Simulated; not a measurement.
**BaN₂: single-point calculation**

BaN₂ (C2/c, 6 atoms in the cell), computed with DFT r2SCAN, scalar-relativistic, plane waves, PAW, no spin polarisation.

The structure derives from an entry of the Crystallography Open Database. It belongs to a series of runs on one base structure; here: the database's cell and atoms. Figures and captions count atoms from 1; the log counts them from 0 in places.

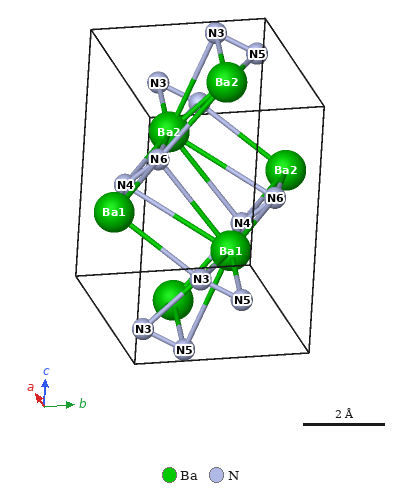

Fig. 1: The structure (ball-and-stick view of the cell 2 times as large as that of the calculation, set on its symmetry axes, seen at an oblique angle; atoms are numbered from 1 in the order of the input). An atom can appear more than once, as a periodic image.

The input:
```yaml
crystal:
  lattice:
    - [3.5856, -2.1973, 0.0]
    - [3.5856, 2.1973, 0.0]
    - [-1.8562701881, 0.0, 6.9940582946]
  atoms:
    - { symbol: Ba, position: [0.8016, 0.1984, 0.25] }
    - { symbol: Ba, position: [0.1984, 0.8016, 0.75] }
    - { symbol: "N", position: [0.148, 0.434, 0.032] }
    - { symbol: "N", position: [0.566, 0.852, 0.468] }
    - { symbol: "N", position: [0.852, 0.566, 0.968] }
    - { symbol: "N", position: [0.434, 0.148, 0.532] }
basis:
  ecutwfc: 500
kpoints:
  mp_grid: { grid: [10, 10, 6] }
hamiltonian:
  xc: r2scan
scf:
  occupations: { method: gaussian, width: 0.1 }
output:
  forces: true
  stress: true
  eigenvalues: true
  populations: true
```

Command:
```bash
dft run input.yaml --threads 1 --pin off --max-ram 2560MiB --backend cpu --events-out ev --progress --plain --runs-dir out
```

Output:
```
Engine: dft, aarch64-unknown-linux-gnu
Pseudopotentials: kind: paw
Pseudopotential: Ba, paw, valence charge 10, recommended cutoff 500 eV (meta_gga), Ba.paw
Pseudopotential: N, paw, valence charge 5, recommended cutoff 500 eV (meta_gga), N.paw
Functional definition: r2SCAN
  parameter k0 = 0.174
  parameter k1 = 0.065
  parameter a1 = 4.9479
  exchange = r2scan_x(k0 = k0, k1 = k1, a1 = a1)
  correlation = r2scan_c
Crystal: 6 atoms, lattice volume = 110.207 Å³
Basis set: ecut = 500 eV, 2789 PW (Γ), exchange–correlation on 128×128×216 points (64 copies of the dense FFT grid, shifted against one another)
Bands: 26, of which v1, the nominal top of the filled ones, is band 20 counted from 1 (19 counted from 0)
Symmetry: 4 space group operations
Space group: C2/c (ITA 15), of the structure as read, at distance tolerance 4.8e-5 Å
k-points: 172 of 600
Non-local potential: Ba, projectors of the file, l = 0: 3, l = 1: 2, l = 2: 2, l = 3: 2
Non-local potential: N, projectors of the file, l = 0: 2, l = 1: 2, l = 2: 1
PAW form: soft (Blöchl's): semilocal exchange-correlation on the pseudo side does not see the compensation charge
PAW frozen core: Ba, regenerated for the run's functional (the file was generated under x = pbe(κ = 0.804, μ = 0.2195149727645171), c = pbe(β = 0.06672455060314922))
PAW frozen core: N, regenerated for the run's functional (the file was generated under x = pbe(κ = 0.804, μ = 0.2195149727645171), c = pbe(β = 0.06672455060314922))
PAW one-centre angular grid: Ba, 302 points (default); XC on 160 Gauss nodes
PAW one-centre angular grid: N, 302 points (default); XC on 160 Gauss nodes
Initial density: superposition of atomic densities (neutral atoms: chi_scale 0, normalization atom), corrected by the library's trained network
Initial wavefunctions: pseudopotential atomic-orbital guess
Functional: x = r2scan, c = r2scan; τ floored in thin density (d = 2e-4 eV/Å³)
SCF iter   1: F=—  HF=-13471.442965 eV  |F-HF|=—  |Δ(HF+E_count)|=         —  Δρ=8.06e-3  dr2=5.01e-2  dr2_τ=7.90e-1  ethr=1.77e-3  ⟨swp⟩=7.8  Hψ=25873  notcnv=0
preconditioner: auto → Kerker (q_TF=auto, 2.304 Å⁻¹)  [metal: Δε(μ)=0.009 eV  Ē_g=12.168 eV  σ=0.100 eV  W_gap=0.05  n_scr=28 (ndim 8)  ℏωp=20.0 eV  f_vac=0.000  D(μ)=2.72/eV (n_scr^D=20)]
SCF iter   2: F=—  HF=-13471.581382 eV  |F-HF|=—  |Δ(HF+E_count)|=   1.38e-1  Δρ=5.02e-3  dr2=2.45e-2  dr2_τ=7.15e-4  ethr=1.25e-4  ⟨swp⟩=2.0  Hψ=9793  notcnv=0  defer=185
SCF iter   3: F=—  HF=-13471.577419 eV  |F-HF|=—  |Δ(HF+E_count)|=   3.96e-3  Δρ=1.40e-3  dr2=1.83e-3  dr2_τ=4.73e-4  ethr=6.13e-5  ⟨swp⟩=2.9  Hψ=8447  notcnv=0  defer=185
SCF iter   4: F=—  HF=-13471.577661 eV  |F-HF|=—  |Δ(HF+E_count)|=   2.42e-4  Δρ=5.56e-4  dr2=3.46e-4  dr2_τ=1.56e-5  ethr=4.58e-6  ⟨swp⟩=2.7  Hψ=6805  notcnv=0  defer=185
SCF iter   5: F=—  HF=-13471.577819 eV  |F-HF|=—  |Δ(HF+E_count)|=   1.59e-4  Δρ=1.38e-4  dr2=3.79e-5  dr2_τ=9.90e-7  ethr=8.64e-7  ⟨swp⟩=3.0  Hψ=7127  notcnv=0  defer=185
SCF iter   6: F=—  HF=-13471.577831 eV  |F-HF|=—  |Δ(HF+E_count)|=   1.19e-5  Δρ=4.01e-5  dr2=1.88e-6  dr2_τ=1.13e-7  ethr=9.47e-8  ⟨swp⟩=3.0  Hψ=7798  notcnv=0  defer=185
SCF iter   7: F=-13471.577832 eV  HF=-13471.577832 eV  |F-HF|=4.65e-8  |Δ(HF+E_count)|=   7.10e-7  Δρ=7.94e-6  dr2=8.82e-8  dr2_τ=2.83e-9  ethr=2.50e-10  ⟨swp⟩=8.1  Hψ=24363  notcnv=0
SCF 1 converged in 7 iterations: F = -13471.577832 eV  dr2 = 8.82e-8
  greatest PAW one-centre occupation: 0.947 electrons in one spin orbital (limit 2), on the Ba atom at site 1 (counted from 0), in its partial waves of l = 0
```

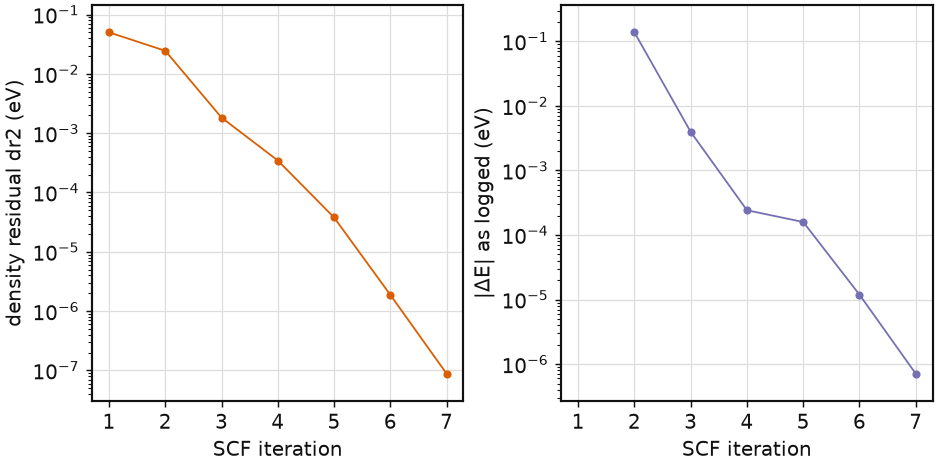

Fig. 2: Convergence of the self-consistent field: density residual dr2 and size of the energy change against the SCF iteration. The residual falls at every step.

```
SCF converged after 7 iterations
Free energy (F): -13471.577832 eV
Harris-Foulkes:  -13471.577832 eV  (|F-HF|=4.65e-8)
Internal energy: -13471.564038 eV  (E = F + TS)
E sigma→0 (E₀):  -13471.570935 eV
Entropy (-TS):   -0.013795 eV (-2.299 meV/atom)
Fermi energy:    9.942743 eV
--- Per-component energies (eV) ---
  E_band       = -130.701830
  E_kinetic    = 865.323701
  E_local      = -1557.393871  (includes V_loc(G=0)·N_el)
  E_nonlocal   = 299.240598
  E_hartree    = 505.102025
  E_xc         = -551.072376
  E_vxc        = -632.916394  (∫ρ·V_xc dr)
  E_paw        = -11019.937135  (= ΣΔE_a)
  E_vpaw       = -150.488209  (= ΣTr[D̂ρ^β])
  E_aug_tail   = 0.000069  (compensation charges beyond the density's cutoff)
  E_vtau       = 35.330938  (kinetic-family band-sum trace: ∫τ·v_τ [+ j·A + Jᵃ·Aᵃ] dr)
  E_ewald      = -2012.849623
  E_core_change = 0.022573  (= ΣΔE_core)
  E_smearing   = -0.013795  (= −TS)
  E_closure    = 0.000000  (closes the sum)
  Σ components = -13471.577832   (vs F -13471.577832, Δ=0.00e0)
--- Forces (eV/Å), atoms counted from 1 ---
  atom   1  Ba     0.00000000     0.17787916     0.00000000
  atom   2  Ba     0.00000000    -0.17787916     0.00000000
  atom   3  N      2.71838399    -5.19959117     3.14112075
  atom   4  N     -2.71838399    -5.19959117    -3.14112075
  atom   5  N     -2.71838399     5.19959117    -3.14112075
  atom   6  N      2.71838399     5.19959117     3.14112075
  max |Σ_I F_I| component: 8.88e-16 eV/Å
--- Stress (GPa, compression-positive) ---
        4.152750       0.000000       2.966130
        0.000000      13.710751       0.000000
        2.966131       0.000000       3.145715
  P = ⅓ Tr σ = 7.0031 GPa (70.031 kbar)
--- Band table (eV; the first three rows and the last of 172) ---
  k-point 0: bands = ["-19.3151", "-19.1325", "-15.2650", "-15.0718", "-4.5070", "-3.9821", "-3.9494", "-3.9437", "-3.8971", "-3.8440", "-1.2778", "-1.1012", "1.3203", "1.5495", "1.8202", "2.0782", "2.1528", "2.9394", "9.0743", "9.1751", "9.7876", "10.3853", "11.8782", "12.7581", "12.9001", "13.5986"]
  k-point 1: bands = ["-19.3035", "-19.1454", "-15.2513", "-15.0840", "-4.4714", "-4.0064", "-3.9526", "-3.9514", "-3.9048", "-3.8444", "-1.2618", "-1.1079", "1.3484", "1.5449", "1.6769", "2.0529", "2.3079", "2.9351", "9.1362", "9.2264", "9.7601", "10.2355", "11.8872", "12.4244", "12.9059", "13.4886"]
  k-point 2: bands = ["-19.2713", "-19.1801", "-15.2146", "-15.1181", "-4.3725", "-4.0935", "-3.9774", "-3.9674", "-3.8857", "-3.8494", "-1.2204", "-1.1305", "1.3881", "1.5119", "1.5944", "1.9187", "2.5684", "2.8957", "9.2985", "9.3696", "9.6800", "9.9290", "11.8218", "11.9723", "13.0858", "13.3453"]
  k-point 171: bands = ["-19.1089", "-19.1089", "-15.2332", "-15.2332", "-4.5765", "-4.5765", "-4.3643", "-4.3643", "-4.2986", "-4.2986", "-0.9788", "-0.9788", "1.6814", "1.6814", "1.9035", "1.9035", "3.0213", "3.0213", "8.6569", "8.6569", "10.8690", "10.8690", "13.3906", "13.3906", "14.0449", "14.0449"]
--- Löwdin populations: 6 sites ---
  site symbol       q [e]
     0     Ba      8.2342
     1     Ba      8.2342
     2      N      5.5275
     3      N      5.5275
     4      N      5.5275
     5      N      5.5275
  spilling = 0.035538 (of n_electrons = 40.000000)
```

File populations.tsv:
```
# site	symbol	l	j	q
# orbitals = lowdin
# n_electrons = 40.000000
# spilling = 0.035538
0	Ba	0_5S	-	1.955126
0	Ba	0_6S	-	0.323957
0	Ba	1_5P	-	5.955165
1	Ba	0_5S	-	1.955126
1	Ba	0_6S	-	0.323957
1	Ba	1_5P	-	5.955165
2	N	0_2S	-	1.518420
2	N	1_2P	-	4.009077
3	N	0_2S	-	1.518420
3	N	1_2P	-	4.009077
4	N	0_2S	-	1.518420
4	N	1_2P	-	4.009077
5	N	0_2S	-	1.518420
5	N	1_2P	-	4.009077
```

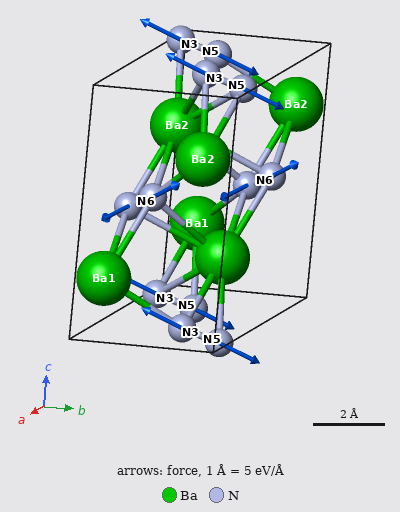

Fig. 3: Forces on the atoms as blue arrows (ball-and-stick view of the cell 2 times as large as that of the calculation, set on its symmetry axes, seen slightly off an axis; atoms are numbered from 1 in the order of the input); the smallest are left out. The largest act on all 4 N atoms (6.66 eV/Å). The geometry is not a stationary point of this energy.

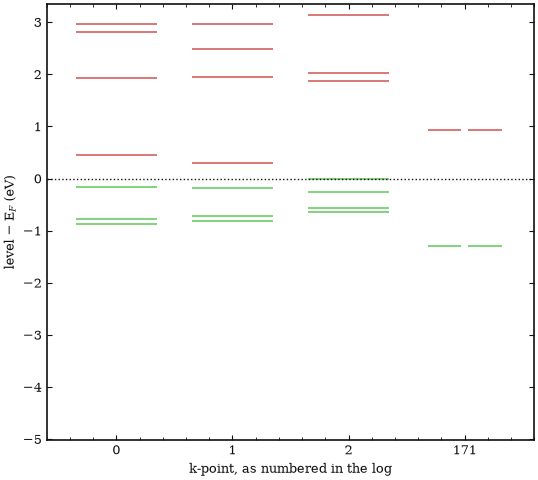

Fig. 4: Kohn–Sham levels near the Fermi level (dotted) at the few k-points that the log prints; levels within 0.02 eV of each other stand side by side. The system is metallic on the full mesh.

Results in brief:

- outcome: converged
- space group (tolerance 0.01 Å): C2/c (15)
- electrons treated: 40
- free energy: −13471.5778 eV
- Fermi energy: 9.943 eV
- gap on the k-point mesh: none (metallic)
- pressure: 7.00 GPa
- largest force (length of the vector): 6.655 eV/Å
- hardware: 1 thread of Arm Neoverse N1, 24 GiB of memory available, shared host
- wall time: 2.6 min
- peak memory: 0.85 GiB
